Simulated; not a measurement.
# C4H6F2: a spread of methods and bases

Aim: run C4H6F2 under a spread of inputs, and see what each costs and gives.

Computed with an electronic-structure code, Gaussian basis. Level: the settings change from run to run.

### 1 The geometry

The geometry comes from an earlier relaxation with PBE0-D4 in a triple-zeta def2 set; it is a stationary point, not always the lowest conformer.

SMILES `F[C@H]1C[C@H](F)C1`, 12 atoms, charge 0, spin multiplicity 1.

Atoms are counted from 1 here; the program's logs count them from 0.

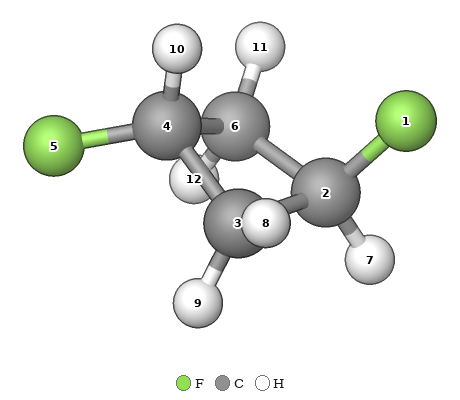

The geometry (fluorine green, carbon grey, hydrogen white); atoms are numbered from 1 in the order of the file.

### 2 HSE06/cc-pVTZ-DK

Set apart from the defaults: D3(BJ) with three-body dispersion.

in.yaml

```yaml
crystal:
  periodic: [false, false, false]
  atoms:
    - {symbol: F, position_ang: [1.817840, -0.865207, -0.483449]}
    - {symbol: C, position_ang: [0.601243, -0.889408, 0.177424]}
    - {symbol: C, position_ang: [0.363610, 0.423502, 0.931641]}
    - {symbol: C, position_ang: [-0.392455, 0.926165, -0.301586]}
    - {symbol: F, position_ang: [-1.558797, 1.611531, -0.061341]}
    - {symbol: C, position_ang: [-0.543697, -0.522899, -0.773275]}
    - {symbol: H, position_ang: [0.547915, -1.829443, 0.727617]}
    - {symbol: H, position_ang: [1.244248, 0.967689, 1.270910]}
    - {symbol: H, position_ang: [-0.328860, 0.275690, 1.762545]}
    - {symbol: H, position_ang: [0.221765, 1.536145, -0.967056]}
    - {symbol: H, position_ang: [-0.405462, -0.753108, -1.829050]}
    - {symbol: H, position_ang: [-1.490549, -0.936056, -0.420378]}
basis:
  gaussian: {orbitals: cc-pVTZ-DK}
hamiltonian: {xc: {name: HSE06}, dispersion: d3bjatm}
```

On the command line:

```sh
$ dft run in.yaml --threads 4 --pin off --events-out ev --progress --plain --max-ram 10444MiB
```

Log:

```text
Functional definition: HSE06
  name "HSE06"
  cite "Heyd, Scuseria & Ernzerhof, J. Chem. Phys. 118, 8207 (2003) doi:10.1063/1.1564060"
  cite "Krukau, Vydrov, Izmaylov & Scuseria, J. Chem. Phys. 125, 224106 (2006) doi:10.1063/1.2404663"
  cite "Heyd & Scuseria, J. Chem. Phys. 120, 7274 (2004) doi:10.1063/1.1668634"
  cite "Ernzerhof & Perdew, J. Chem. Phys. 109, 3313 (1998) doi:10.1063/1.476928"
  cite "Perdew, Burke & Ernzerhof, Phys. Rev. Lett. 77, 3865 (1996) doi:10.1103/PhysRevLett.77.3865"
  parent pbe
  parameter a = 0.25
  parameter omega = 0.11/bohr
  # The whole range is PBE's own exchange, as in plane waves. The composition of these papers is wPBEh.
  exchange = pbe_x - a*pbe_x_sr(omega) + a*exact_x_sr(omega)
  correlation = pbe_c
1348 factors; their error is unknown
111 factors; integrals over basis functions are off by at most 2.3e-7 eV
mean field evaluation 1: about -9671.2157 eV, gradient 5.6e1 eV
mean field evaluation 2: about -9668.0250 eV, gradient 6.5e1 eV
mean field evaluation 4: about -9678.0382 eV, gradient 4.3e0 eV
mean field evaluation 8: about -9678.0652 eV, gradient 4.7e-2 eV
mean field evaluation 16: about -9678.0419 eV, gradient 8.0e-5 eV
mean field -9678.04186875 eV, -355.6614786641 hartree, gradient 8.0e-5 eV, S^2 0.000000; 0 other end points of the search recorded, 0 dependent functions left out
reference -9678.04190169 eV, -355.6614798747 hartree; 24, 24 occupied and 240, 240 virtual orbitals, 1348 factors
Total energy: -9678.17632691 eV, -355.6664199103 hartree
Relativity: scalar
```

Run time: 2.6 s. Hardware: 4 threads of Arm Neoverse V2, shared host; peak memory 0.57 GiB.

### 3 B2PLYP/6-31G

Changes to in.yaml since step 2:

```diff
@@ -16,3 +16,4 @@
 basis:
-  gaussian: {orbitals: cc-pVTZ-DK}
-hamiltonian: {xc: {name: HSE06}, dispersion: d3bjatm}
+  gaussian: {orbitals: 6-31G}
+hamiltonian: {xc: {name: B2PLYP}}
+output: {forces: true}
```

Same command.

Log, cut to the lines that bear on the results:

```text
Functional definition: B2PLYP
  name "B2PLYP"
  cite "Grimme, J. Chem. Phys. 124, 034108 (2006) doi:10.1063/1.2148954"
  cite "Becke, Phys. Rev. A 38, 3098 (1988) doi:10.1103/PhysRevA.38.3098"
  cite "Lee, Yang & Parr, Phys. Rev. B 37, 785 (1988) doi:10.1103/PhysRevB.37.785"
[...]
850 factors; integrals over basis functions are off by at most 1.7e-4 eV
[...]
mean field -9658.96348871 eV, -354.9603611294 hartree, gradient 2.5e-6 eV, S^2 0.000000; 0 other end points of the search recorded, 0 dependent functions left out
6 core orbitals not correlated: weight in the atoms' cores, before any rotation towards them, 1.000 or more for the frozen orbitals, at most 0.000 for the correlated occupied ones
reference -9658.96359369 eV, -354.9603649876 hartree; 18, 18 occupied and 42, 42 virtual orbitals, 850 factors
second order -19.87206335 eV of doubles, -0.00000000 eV of singles
[...]
Atom 2 at     0.363610     0.423502     0.931641 Å, force     0.228042     0.190802     0.603083 eV/Å
Atom 3 at    -0.392455     0.926165    -0.301586 Å, force     1.432188    -0.235586    -0.631396 eV/Å
Atom 4 at    -1.558797     1.611531    -0.061341 Å, force    -1.898211     1.111719     0.393056 eV/Å
Atom 5 at    -0.543697    -0.522899    -0.773275 Å, force    -0.327327    -0.388496    -0.440506 eV/Å
Atom 6 at     0.547915    -1.829443     0.727617 Å, force    -0.045003    -0.005755     0.027144 eV/Å
Atom 7 at     1.244248     0.967689     1.270910 Å, force     0.032901     0.015994     0.036145 eV/Å
Atom 8 at    -0.328860     0.275690     1.762545 Å, force    -0.047882     0.047695     0.061594 eV/Å
Atom 9 at     0.221765     1.536145    -0.967056 Å, force     0.080437    -0.050554    -0.014744 eV/Å
Atom 10 at    -0.405462    -0.753108    -1.829050 Å, force    -0.008923    -0.027631    -0.042446 eV/Å
Atom 11 at    -1.490549    -0.936056    -0.420378 Å, force    -0.089743     0.004030    -0.017067 eV/Å
Dipole moment:    -0.041207    -0.194383     0.129832 e Å
```

Wall time 1.9 s (4 threads of Arm Neoverse V2, shared host).

Largest force 2.235 eV/Å, dipole 1.14 D.

### 4 revPBE/6-31G

Options: D3(BJ) with three-body dispersion.

Changes to in.yaml since step 3:

```diff
@@ -17,3 +17,3 @@
   gaussian: {orbitals: 6-31G}
-hamiltonian: {xc: {name: B2PLYP}}
+hamiltonian: {xc: {name: revPBE}, dispersion: d3bjatm}
 output: {forces: true}
```

The command is unchanged.

Log, cut to the lines that bear on the results:

```text
Functional definition: revPBE
  name "revPBE"
  cite "Zhang & Yang, Phys. Rev. Lett. 80, 890 (1998) doi:10.1103/PhysRevLett.80.890"
  cite "Perdew, Burke & Ernzerhof, Phys. Rev. Lett. 77, 3865 (1996) doi:10.1103/PhysRevLett.77.3865"
[...]
850 factors; integrals over basis functions are off by at most 1.7e-4 eV
[...]
mean field -9673.28286227 eV, -355.4865884016 hartree, gradient 5.1e-5 eV, S^2 0.000000; 0 other end points of the search recorded, 0 dependent functions left out
[...]
reference -9673.28288571 eV, -355.4865892632 hartree; 24, 24 occupied and 42, 42 virtual orbitals, 850 factors
Total energy: -9673.88783166 eV, -355.5088206167 hartree
Atom 0 at     1.817840    -0.865207    -0.483449 Å, force     2.182319     0.040603    -1.183907 eV/Å
Atom 1 at     0.601243    -0.889408     0.177424 Å, force    -1.172041    -0.640942     0.979515 eV/Å
Atom 2 at     0.363610     0.423502     0.931641 Å, force     0.258119     0.200256     0.596914 eV/Å
Atom 3 at    -0.392455     0.926165    -0.301586 Å, force     1.199787    -0.238602    -0.506045 eV/Å
Atom 4 at    -1.558797     1.611531    -0.061341 Å, force    -2.099726     1.264641     0.415410 eV/Å
Atom 5 at    -0.543697    -0.522899    -0.773275 Å, force    -0.307338    -0.389566    -0.465634 eV/Å
Atom 6 at     0.547915    -1.829443     0.727617 Å, force    -0.116884    -0.304350     0.231148 eV/Å
Atom 7 at     1.244248     0.967689     1.270910 Å, force     0.270120     0.157432     0.130557 eV/Å
Atom 8 at    -0.328860     0.275690     1.762545 Å, force    -0.231324     0.000070     0.270178 eV/Å
Atom 9 at     0.221765     1.536145    -0.967056 Å, force     0.318481     0.107928    -0.229398 eV/Å
Atom 10 at    -0.405462    -0.753108    -1.829050 Å, force     0.028205    -0.094907    -0.324025 eV/Å
Atom 11 at    -1.490549    -0.936056    -0.420378 Å, force    -0.329717    -0.102564     0.085287 eV/Å
Dipole moment:    -0.041230    -0.171050     0.116892 e Å
```

Wall time 0.75 s (4 threads of Arm Neoverse V2, shared host).

Largest force 2.486 eV/Å, dipole 1.01 D.

### 5 r2SCAN/pcseg-2

Options: atoms shaken by 0.15 Å, D3(BJ) with three-body dispersion, relativity set to scalar, high accuracy, the search for lower states set to light.

in.yaml

```yaml
crystal:
  periodic: [false, false, false]
  atoms:
    - {symbol: F, position_ang: [1.759141, -1.038943, -0.294210]}
    - {symbol: C, position_ang: [0.734186, -0.833308, 0.162009]}
    - {symbol: C, position_ang: [0.209816, 0.499144, 0.862009]}
    - {symbol: C, position_ang: [-0.247412, 0.534353, -0.286097]}
    - {symbol: F, position_ang: [-1.258651, 1.471526, -0.293232]}
    - {symbol: C, position_ang: [-0.548002, -0.490315, -0.507931]}
    - {symbol: H, position_ang: [0.322707, -1.997738, 0.625181]}
    - {symbol: H, position_ang: [1.272755, 0.675939, 1.355275]}
    - {symbol: H, position_ang: [-0.430088, 0.243048, 1.547107]}
    - {symbol: H, position_ang: [0.362957, 1.534560, -0.729507]}
    - {symbol: H, position_ang: [-0.465323, -0.465440, -1.752950]}
    - {symbol: H, position_ang: [-1.231455, -0.941240, -0.392500]}
basis:
  gaussian: {orbitals: pcseg-2}
hamiltonian: {xc: {name: r2SCAN}, dispersion: d3bjatm, pseudopotentials: {relativity: scalar}}
accuracy: high
scf: {lower_state_search: light}
output: {forces: true}
```

Launched as before.

Log, cut to the lines that bear on the results:

```text
Functional definition: r2SCAN
  name "r2SCAN"
  cite "Furness, Kaplan, Ning, Perdew & Sun, J. Phys. Chem. Lett. 11, 8208 (2020) doi:10.1021/acs.jpclett.0c02405"
  cite "Furness, Kaplan, Ning, Perdew & Sun, J. Phys. Chem. Lett. 11, 9248 (2020) doi:10.1021/acs.jpclett.0c03077"
  parent r2scan
[...]
4868 factors; integrals over basis functions are off by at most 3.2e-9 eV
[...]
mean field -9667.75914387 eV, -355.2835954949 hartree, gradient 1.1e-8 eV, S^2 0.000000; 0 other end points of the search recorded, 0 dependent functions left out
[...]
reference -9667.75914493 eV, -355.2835955336 hartree; 24, 24 occupied and 240, 240 virtual orbitals, 4868 factors
Total energy: -9667.82141782 eV, -355.2858840200 hartree
Relativity: scalar
Atom 0 at     1.759141    -1.038943    -0.294210 Å, force    13.616462    -0.823870    -6.601873 eV/Å
[...]
Atom 2 at     0.209816     0.499144     0.862009 Å, force    13.988894    -2.167361    13.304470 eV/Å
Atom 3 at    -0.247412     0.534353    -0.286097 Å, force     5.226497    38.898906    -3.170632 eV/Å
Atom 4 at    -1.258651     1.471526    -0.293232 Å, force    -5.510022     3.463846    -0.283561 eV/Å
Atom 5 at    -0.548002    -0.490315    -0.507931 Å, force     7.683715   -21.590349   -20.184242 eV/Å
Atom 6 at     0.322707    -1.997738     0.625181 Å, force     1.183834     2.802861     0.142908 eV/Å
Atom 7 at     1.272755     0.675939     1.355275 Å, force    -2.207779     1.991081    -0.885015 eV/Å
Atom 8 at    -0.430088     0.243048     1.547107 Å, force    -3.413699    -1.480371     4.405429 eV/Å
Atom 9 at     0.362957     1.534560    -0.729507 Å, force     0.842426    -3.405780    -1.326431 eV/Å
Atom 10 at    -0.465323    -0.465440    -1.752950 Å, force    -0.699118    -1.403560     1.608323 eV/Å
Atom 11 at    -1.231455    -0.941240    -0.392500 Å, force   -15.952479   -10.438485     3.812988 eV/Å
Dipole moment:     0.226398    -0.362023     0.094819 e Å
```

Wall time 23 s (4 threads of Arm Neoverse V2, shared host); peak memory 2.2 GiB.

Largest force 39.376 eV/Å, dipole 2.10 D.

### 6 revPBE/cc-pVTZ-DK

Set apart from the defaults: multiplicity 3, a grid of angular degree 47, D3(BJ) with three-body dispersion.

in.yaml

```yaml
crystal:
  periodic: [false, false, false]
  atoms:
    - {symbol: F, position_ang: [1.817840, -0.865207, -0.483449]}
    - {symbol: C, position_ang: [0.601243, -0.889408, 0.177424]}
    - {symbol: C, position_ang: [0.363610, 0.423502, 0.931641]}
    - {symbol: C, position_ang: [-0.392455, 0.926165, -0.301586]}
    - {symbol: F, position_ang: [-1.558797, 1.611531, -0.061341]}
    - {symbol: C, position_ang: [-0.543697, -0.522899, -0.773275]}
    - {symbol: H, position_ang: [0.547915, -1.829443, 0.727617]}
    - {symbol: H, position_ang: [1.244248, 0.967689, 1.270910]}
    - {symbol: H, position_ang: [-0.328860, 0.275690, 1.762545]}
    - {symbol: H, position_ang: [0.221765, 1.536145, -0.967056]}
    - {symbol: H, position_ang: [-0.405462, -0.753108, -1.829050]}
    - {symbol: H, position_ang: [-1.490549, -0.936056, -0.420378]}
basis:
  gaussian: {orbitals: cc-pVTZ-DK, final_grid: {core_spheres: 20, valence_spheres: 16, degree: 47}}
magnetization: {spin_polarized: true, initial_magnetization: 2}
hamiltonian: {xc: {name: revPBE}, dispersion: d3bjatm}
output: {forces: true}
```

Launched as before.

Log, cut to the lines that bear on the results:

```text
Functional definition: revPBE
  name "revPBE"
  cite "Zhang & Yang, Phys. Rev. Lett. 80, 890 (1998) doi:10.1103/PhysRevLett.80.890"
  cite "Perdew, Burke & Ernzerhof, Phys. Rev. Lett. 77, 3865 (1996) doi:10.1103/PhysRevLett.77.3865"
[...]
1312 factors; their error is unknown
[...]
mean field -9678.33950391 eV, -355.6724165545 hartree, gradient 6.0e-6 eV, S^2 2.001942; 11 other end points of the search recorded, 0 dependent functions left out
[...]
reference -9678.33955645 eV, -355.6724184854 hartree; 25, 23 occupied and 239, 241 virtual orbitals, 1312 factors
Total energy: -9678.94450240 eV, -355.6946498388 hartree
Relativity: scalar
Atom 0 at     1.817840    -0.865207    -0.483449 Å, force     1.018968    -0.753377    -0.124065 eV/Å
Atom 1 at     0.601243    -0.889408     0.177424 Å, force    -1.441264     4.717733    -1.851824 eV/Å
Atom 2 at     0.363610     0.423502     0.931641 Å, force     1.007912     0.278850     0.263016 eV/Å
Atom 3 at    -0.392455     0.926165    -0.301586 Å, force     1.644389    -3.320477     0.968106 eV/Å
Atom 4 at    -1.558797     1.611531    -0.061341 Å, force    -1.372210     0.864295     0.250479 eV/Å
Atom 5 at    -0.543697    -0.522899    -0.773275 Å, force     0.369719    -0.386841    -0.936206 eV/Å
Atom 6 at     0.547915    -1.829443     0.727617 Å, force    -0.247897    -1.722353     1.088006 eV/Å
Atom 7 at     1.244248     0.967689     1.270910 Å, force     0.337822     0.406013     0.263232 eV/Å
Atom 8 at    -0.328860     0.275690     1.762545 Å, force    -0.588060    -0.113888     1.304290 eV/Å
Atom 9 at     0.221765     1.536145    -0.967056 Å, force     0.588658     0.851728    -0.786063 eV/Å
Atom 10 at    -0.405462    -0.753108    -1.829050 Å, force    -0.109219    -0.060290    -0.576800 eV/Å
Atom 11 at    -1.490549    -0.936056    -0.420378 Å, force    -1.208818    -0.761394     0.137828 eV/Å
Dipole moment:     0.083793     0.152610    -0.129306 e Å
```

Wall time 32 s (4 threads of Arm Neoverse V2, shared host); peak memory 0.99 GiB.

Largest force 5.269 eV/Å, dipole 1.04 D, ⟨S²⟩ 2.002.

[end of part 1 of 2]
